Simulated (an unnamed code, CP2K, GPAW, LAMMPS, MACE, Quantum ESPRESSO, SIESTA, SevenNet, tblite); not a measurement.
# GPAW on glassy 83P2O5-8BaO-8K2O (mol %) (75 atoms): settings against a plane-wave reference

How do the settings of GPAW change the result for glassy 83P2O5-8BaO-8K2O (mol %) (75 atoms)? A plane-wave run serves as the yardstick.

Calculated with GPAW 26.7.0; the method is named at each step.

**1. The starting structure**

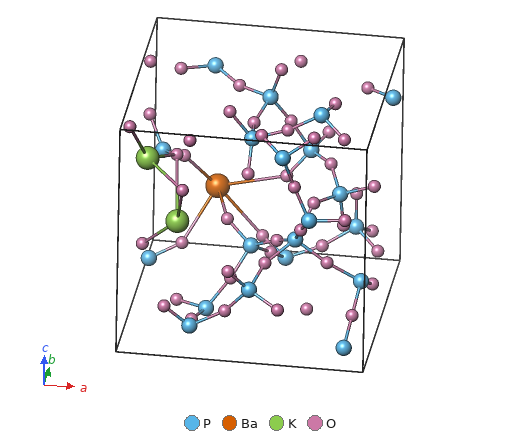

The starting structure, seen slightly off an axis (phosphorus blue, barium orange, potassium green, oxygen pink). Bonds to atoms that aren't drawn are left out.

The cell holds 75 atoms: 20 P, 1 Ba, 2 K and 52 O. Its edges and angles: a = 10.140 Å, b = 10.140 Å, c = 10.140 Å, α = 90.0°, β = 90.0°, γ = 90.0°. 75 atoms (20 P, 1 Ba, 2 K, 52 O) placed at random at 2.53 g/cm³, melted at 4000 K for 10 ps at fixed volume with the Morse and Coulomb pair potential with partial charges (Pedone, Malavasi, Menziani, Cormack and Segre, J. Phys. Chem. B 110, 11780 (2006)). Quenched from 4000 K to 300 K at 20 K/ps and fixed volume, held 10 ps at zero pressure.

The yardstick, on the same geometry:

```
method                 : Kohn-Sham DFT, PBE, SSSP efficiency 1.3.0 pseudopotentials, plane waves (Quantum ESPRESSO 7.5); sssp-pbe-1.3.0-efficiency, cutoffs 60/480 Ry, Γ point
r.m.s. force component : 1.532 eV/Å
longest force          : 8.042 eV/Å
pressure               : 3.055 GPa
time                   : 4.2 min on 4 MPI ranks of Arm Neoverse V1, shared host
CPU time               : 17 min
```

**2. PBE, LCAO dzp, h 0.18 Å**

Method: Kohn-Sham DFT, PBE, PAW, atomic orbitals (dzp).

File run.py:

```python
import numpy as np
from ase.io import read
from gpaw import GPAW, FermiDirac

atoms = read("structure.xyz")
atoms.calc = GPAW(
    mode="lcao",
    basis="dzp",
    h=0.18,
    xc="PBE",
    kpts={"size": (1, 1, 1), "gamma": True},
    occupations=FermiDirac(0.05),
    maxiter=200,
    symmetry={"point_group": False},
    txt="gpaw.txt",
)
energy = atoms.get_potential_energy(force_consistent=True)
forces = atoms.get_forces()
print(f"energy {energy:.6f} eV")
print("forces (eV/A)")
for i, (a, f) in enumerate(zip(atoms, forces)):
    print(f"{i:4d} {a.symbol:2s} {f[0]:10.5f} {f[1]:10.5f} {f[2]:10.5f}")
print(f"Fermi level {atoms.calc.get_fermi_level():.4f} eV")
for k in range(len(atoms.calc.get_ibz_k_points())):
    for s in range(atoms.calc.get_number_of_spins()):
        e = atoms.calc.get_eigenvalues(kpt=k, spin=s)
        n = np.searchsorted(e, atoms.calc.get_fermi_level())
        print(f"k {k} spin {s} levels about the Fermi level:", np.round(e[max(n - 6, 0):n], 4).tolist(), "|", np.round(e[n:n + 6], 4).tolist())
```

File structure.xyz:

```xyz
75
Lattice="10.13964 0.00000 0.00000 0.00000 10.13964 0.00000 0.00000 0.00000 10.13964" Properties=species:S:1:pos:R:3 pbc="T T T"
P 0.89918 6.23263 6.16064
P 6.53530 1.09944 8.88496
P 2.82105 1.21706 0.84909
P 8.22365 5.99395 4.93456
P 4.69161 5.37888 2.58145
P 3.06937 4.16638 0.18738
P 5.03433 7.84646 8.14081
P 4.74637 4.81734 7.75155
P 10.05528 7.93143 8.52561
P 6.65992 8.43456 5.57335
P 6.77369 3.46157 4.00719
P 7.64407 1.23268 6.06442
P 7.57269 4.81156 9.07173
P 2.49952 9.66946 8.43152
P 8.50584 8.79644 2.07193
P 9.45603 3.80328 2.18509
P 0.35996 6.49150 1.04824
P 9.15964 1.24870 0.40123
P 5.25193 1.09011 2.76832
P 5.79349 7.71738 0.94623
Ba 2.85573 8.43547 3.59592
K 2.08187 2.37308 4.96254
K 0.76311 2.75778 7.52594
O 8.37149 6.12505 3.46613
O 9.56807 7.71079 1.59588
O 6.20820 4.74697 8.29473
O 3.85357 4.49511 9.04821
O 3.99877 4.56740 1.44003
O 7.14743 4.53161 0.32954
O 5.84064 8.25417 6.91797
O 0.21080 7.00244 9.74632
O 7.78440 1.29260 9.81324
O 7.91886 6.27684 8.88892
O 1.62954 7.30389 5.43099
O 6.98530 1.43892 7.43590
O 0.23838 1.14132 9.71276
O 4.24212 1.30477 1.60815
O 5.69290 2.45024 3.34344
O 5.50978 2.12273 9.30890
O 4.47483 0.38419 3.88206
O 5.72880 8.06284 4.50271
O 7.17126 9.90856 5.70527
O 1.75183 4.92584 0.07939
O 9.29643 2.53552 1.24363
O 3.65199 8.60470 8.16089
O 2.69319 2.67950 0.39169
O 4.68979 8.70762 1.35253
O 5.51424 7.49684 9.60437
O 4.58281 6.40115 7.65401
O 1.20814 8.83974 8.59395
O 0.22257 6.99737 7.34201
O 5.97620 9.82693 8.85687
O 8.99062 10.09432 1.26340
O 9.10235 1.31562 6.16500
O 1.82169 0.81198 1.85616
O 5.35606 6.50651 1.77099
[... 15 atom lines left out ...]
O 8.49073 8.90331 3.52018
O 0.48001 3.68201 3.13538
O 1.65438 6.85916 1.68460
O 6.52608 0.46815 2.27108
```

Started as:

```console
OMP_NUM_THREADS=1 python run.py > output.txt
```

The program printed:

```text
energy -456.085689 eV
forces (eV/A)
   0 P     1.29281   -0.73593   -0.08938
   1 P    -5.32318    0.14178    2.44100
   2 P     1.64965   -1.59401    4.51686
   3 P     0.12745   -1.48510   -5.04701
   4 P     0.69538   -1.15922    0.84468
   5 P    -2.59213    3.93914    1.53037
   6 P     0.73240    0.63251    1.65088
   7 P     4.43167   -1.14629    1.32420
   8 P    -2.63189   -0.73854   -0.51171
   9 P    -2.17159    0.72927   -2.82443
  10 P     1.03924    1.98862   -2.09685
  11 P     2.24180    0.47758    0.83096
  12 P     2.93638    1.33573    1.44020
  13 P    -0.10221    2.45406   -2.46522
  14 P     1.00813   -0.70312   -0.38205
  15 P     0.15536   -1.35736    3.79489
  16 P     0.24019    1.17372    2.59634
  17 P     0.19815   -0.81762   -2.16219
  18 P     2.53885   -5.70395    1.42514
  19 P    -2.76505    6.58291    4.02058
  20 Ba    0.82153    0.16625   -0.97317
  21 K     0.48423    0.07653   -0.89051
  22 K    -0.96494    0.15315    1.22600
  23 O    -0.10432    0.88640   -1.25815
[...]
67 O    -1.02004   -1.21112   -1.77995
  68 O    -0.95524   -1.02834    2.84740
  69 O    -2.18901    1.50823    2.44387
  70 O    -0.40124   -0.04265   -0.31759
  71 O     0.10880    0.89814    2.29026
  72 O     0.15938   -0.61193    0.10727
  73 O     1.24525   -0.13857    0.78811
  74 O     0.44777    0.07657   -0.45655
Fermi level 4.4424 eV
k 0 spin 0 levels about the Fermi level: [2.7557, 2.8896, 3.0349, 3.555, 3.7884, 4.3493] | [4.5356, 5.2754, 5.6109, 6.1334, 6.3874, 6.6313]
```

gpaw.txt:

```text
Input parameters:
  mode=LCAO(),
  basis={'default': 'dzp'},
  h=0.18,
  kpts=MonkhorstPack(size=(1, 1, 1), gamma=True),
  maxiter=200,
  occupations=Occupations(name='fermi-dirac', width=0.05, fixmagmom=False),
  symmetry=Symmetry(point_group=False),
  xc=XC(name='PBE')
Unit cell  # Å
| periodic |         x |         y |         z |   lengths |    angles |
|----------|-----------|-----------|-----------|-----------|-----------|
|      yes | 10.139640 |  0.000000 |  0.000000 | 10.139640 | 90.000000 |
|      yes |  0.000000 | 10.139640 |  0.000000 | 10.139640 | 90.000000 |
|      yes |  0.000000 |  0.000000 | 10.139640 | 10.139640 | 90.000000 |
Number of symmetries: 1
Symmetry operations  # r_c * U_cc + t_c -> r_c
|   | kind |            matrix            |
|---|------|------------------------------|
| 0 |  E   |  1, 0, 0,  0, 1, 0,  0, 0, 1 |
BZ-sampling:
  Number of BZ points: 1
  Number of IBZ points: 1
  Monkhorst-Pack size: [1, 1, 1]
  Monkhorst-Pack shift: [0, 0, 0]
[... lines left out ...]
  Fermi-Dirac:
    width: 0.0500  # eV
FastPoissonSolver using
    Stencil: 6*3+1=19 point O(h^6) finite-difference Laplacian
xc functional:
  name: PBE with 2 nearest neighbor stencil
interpolation: tri-quintic # 5. degree polynomial
convergence criteria:
- Maximum [total energy] change in last 3 cyles: 0.0005 eV / valence electron
- Maximum integral of absolute [dens]ity change: 0.0001 electrons / valence electron
- Maximum integral of absolute [eigenst]ate change: 4e-08 eV^2 / valence electron
maximum number of iterations: 200
SCF iterations
|iter     |      energy | eigst |  dens |
|---------|-------------|-------|-------|
|iter:   1| -520.955118 |      c|       |
|iter:   2| -505.372356 |      c| -0.82 |
|iter:   3| -456.985618 |      c| -0.87 |
|iter:   4| -463.800300 |      c| -1.47 |
[...]
|iter:   8| -456.129615c|      c| -2.39 |
[...]
|iter:  10| -456.160164 |      c| -2.10 |
|iter:  11| -456.116167 |      c| -2.74 |
|iter:  12| -456.051136c|      c| -2.86 |
|iter:  13| -456.051645c|      c| -3.54 |
|iter:  14| -456.046558c|      c| -3.55 |
|iter:  15| -456.046220c|      c| -4.44c|
Converged in 15 steps
Energy contributions relative to reference atoms: (reference = -546224.941781)
Energy contributions:
  Kinetic:         453.277854
  Coulomb:        -317.304703
  Zero:              5.923558
  External:          0.000000
  Xc:             -597.903460
  Entropy:          -0.078938
  Spinorbit:         0.000000
  ----------------------------
  Free energy:    -456.085689
  Extrapolated:   -456.046220
dipole moment: (-27.623447, 23.018273, -47.203478)  # |e|*Ang
Fermi level: 4.442
Eigenvalues  # (at kpt = [0.000, 0.000, 0.000])
| band index |      eig [eV] | occ [0-2] |
|------------|---------------|-----------|
|          0 |       -27.153 |     2.000 |
|        ... |               |           |
|        212 |         2.608 |     2.000 |
|        213 |         2.641 |     2.000 |
[...]
|        227 |         7.427 |     0.000 |
|        ... |               |           |
|        267 |        10.996 |     0.000 |
Gap: 0.186 eV
Transition (v -> c):
  (s=0, k=0, n=219, [0.00, 0.00, 0.00]) -> (s=0, k=0, n=220, [0.00, 0.00, 0.00])
No difference between direct/indirect transitions
```

Banners, paths, timers and routine set-up lines are dropped from the logs unmarked, and long logs keep their key lines alone; longer cuts are marked.

Compared with the plane-wave run:

```
r.m.s. force component                           : 1.7 eV/Å
r.m.s. difference of force components            : 471.2 meV/Å
longest difference of force vectors              : 1481 meV/Å
force difference over r.m.s. force               : 30.76 %
slope of forces against the reference's          : 1.069
correlation of force components                  : 0.9628
gap (highest filled to lowest empty level) : 0.1863 eV
```

This run lies far from the reference in forces at the same functional.

Length of the force difference by element (eV/Å):

```csv
element,atoms,mean,most
Ba,1,0.23,0.23
K,2,0.23,0.23
O,52,0.82,1.5
P,20,0.38,0.64
```

Levels nearest the highest filled one (eV from it): -1.59, -1.46, -1.31, -0.79, -0.56, 0.00, 0.19, 0.93, 1.26, 1.78, 2.04, 2.28.

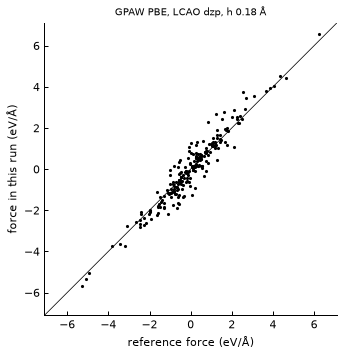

Force components against those of the reference; the line marks equality.

A closer look about Ba21, the only Ba atom: 9 atoms, nearest first, numbered in the order of the input, with positions taken from that point.

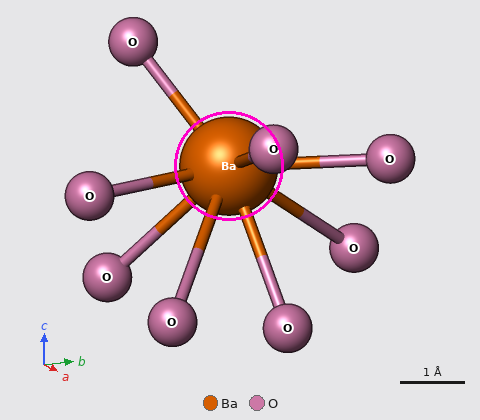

The atoms of the table, within 3.6 Å (arrows a, b, c point along x, y, z); some may hide others; the central atom is ringed.

```csv
atom,x,y,z,distance (Å),bonds,Fx,Fy,Fz (eV/Å)
Ba21,0.00,0.00,0.00,0.00,7,0.82,0.17,-0.97
O34,-1.23,-1.13,1.84,2.48,2,0.71,1.31,-1.23
O40,1.62,2.09,0.29,2.66,2,-1.24,0.30,0.87
O74,-1.20,-1.58,-1.91,2.75,2,1.25,-0.14,0.79
O70,0.79,-2.66,-0.09,2.78,2,-2.19,1.51,2.44
O47,1.83,0.27,-2.24,2.91,2,0.45,-0.27,-0.25
O41,2.87,-0.37,0.91,3.04,2,-1.74,0.40,-1.64
O55,-1.03,2.52,-1.74,3.23,2,-1.29,-0.63,1.18
O56,2.50,-1.93,-1.82,3.65,2,1.90,-1.70,-0.14
```

Atoms are counted from 1 here, from 0 in the log.

Forces lie 31 % from the reference's.

**3. PBE, LCAO sz(dzp), h 0.18 Å**

Method: Kohn-Sham DFT, PBE, PAW, atomic orbitals (sz(dzp)).

run.py, as its differences from that of step 2:

```diff
@@ -7,3 +7,3 @@
     mode="lcao",
-    basis="dzp",
+    basis="sz(dzp)",
     h=0.18,
```

structure.xyz is that of step 2.

The program printed:

```text
energy -241.549496 eV
forces (eV/A)
   0 P    -0.40529   -1.55261   -0.65899
   1 P    -2.98087   -0.33886    2.12929
   2 P     3.74668   -1.38999    1.71557
   3 P    -0.29693   -1.37164   -1.41027
   4 P     3.32335   -2.26322   -0.70586
   5 P    -0.70555    2.54433    2.00649
[...]
72 O     6.01289   -1.27115    4.85585
  73 O     8.00555    2.14539    4.24917
  74 O     6.81747   -3.18822   -2.92597
Fermi level 4.8263 eV
k 0 spin 0 levels about the Fermi level: [4.186, 4.2224, 4.2958, 4.3429, 4.5723, 4.7887] | [4.8624, 5.8779, 6.0948, 6.5132, 6.8921, 7.1764]
```

gpaw.txt:

```text
Input parameters:
  mode=LCAO(),
  basis={'default': 'sz(dzp)'},
  h=0.18,
  kpts=MonkhorstPack(size=(1, 1, 1), gamma=True),
  maxiter=200,
  occupations=Occupations(name='fermi-dirac', width=0.05, fixmagmom=False),
[... lines left out ...]
  Fermi-Dirac:
[... lines left out ...]
convergence criteria:
- Maximum [total energy] change in last 3 cyles: 0.0005 eV / valence electron
[... lines left out ...]
Converged in 23 steps
[... lines left out ...]
  Free energy:    -241.549496
[... lines left out ...]
Fermi level: 4.826
[... lines left out ...]
|        ... |               |           |
|        267 |        12.909 |     0.000 |
Gap: 0.074 eV
Transition (v -> c):
  (s=0, k=0, n=219, [0.00, 0.00, 0.00]) -> (s=0, k=0, n=220, [0.00, 0.00, 0.00])
No difference between direct/indirect transitions
```

Compared with the plane-wave run:

* r.m.s. force component: 3.396 eV/Å
* r.m.s. difference of force components: 3118 meV/Å
* longest difference of force vectors: 10180 meV/Å
* force difference over r.m.s. force: 203.5 %
* slope of forces against the reference's: 0.8869
* correlation of force components: 0.4
* gap (highest filled to lowest empty level): 0.0737 eV

This is a coarse setting, run to see what it loses.

Against the first run (31 %), the force difference from the reference is 204 % (23 SCF steps against 15), with 317 basis functions against 1003: the smaller basis costs accuracy.

**4. Side by side**

Differences are against the plane-wave reference, forces as r.m.s. over components; share is that over the reference's r.m.s. force, slope the least-squares factor from reference forces to these. Total energies of different programs have different zeros and aren't compared.

```csv
run,"Δ force, r.m.s. (meV/Å)",share (%),slope,cores,CPU time,memory (GiB)
reference,-,-,-,4,17 min,3.2
"GPAW PBE, LCAO dzp, h 0.18 Å",471,30.8,1.069,1,-,-
"GPAW PBE, LCAO sz(dzp), h 0.18 Å (coarse)",3118,204,0.887,1,-,-
```

Rows marked coarse were listed beforehand as settings not expected to be converged; some can still land near the reference.

CPU time is summed over cores on a shared host, where runs went side by side, so it is rough. Memory under MPI is the largest rank's times the ranks.

**5. Outcome**

* nearest in forces: GPAW PBE, LCAO dzp, h 0.18 Å, 31 %

In words: The PBE run in local orbitals, coarse settings apart, differs by 31 % (GPAW PBE, LCAO dzp, h 0.18 Å); basis, grid and potentials can all enter. Runs with settings chosen to be coarse differ by 204 % (GPAW PBE, LCAO sz(dzp), h 0.18 Å), their programs' other errors included. In our tests on small cells the SSSP efficiency potentials stood apart from two norm-conserving sets, for C–F bonds most and for P–O bonds less, so differences between them and other runs here needn't be the other run's error. The quench rate of 20 K/ps is many orders above laboratory rates, so the cell is likely richer in defects and strain than a real sample. The network of bonds at the start is that of the classical potential that made the cell, and needn't be the one that DFT or experiment would give. The reference's stress is far from hydrostatic: its diagonal is 0.6, 2.3, 6.3 GPa, compression counted positive. The electronic-structure runs sample only Γ, in a cell whose shortest periodic width is 10 Å. Spin–orbit coupling is left out, which matters for the levels of the heavy elements.

[Also dropped from logs without a mark: logging warnings of Python, and SIESTA's first energy breakdown and zero terms.]

[Logs are printed without paths, hosts, clocks, repeated set-up lines and the standing remarks that a program may print on its own settings, such as how far it seeks lower states.]

[Hosts, paths, dates, database ids (printed as entryN), source tags and the programs' standing remarks are cut or masked in the printed files.]
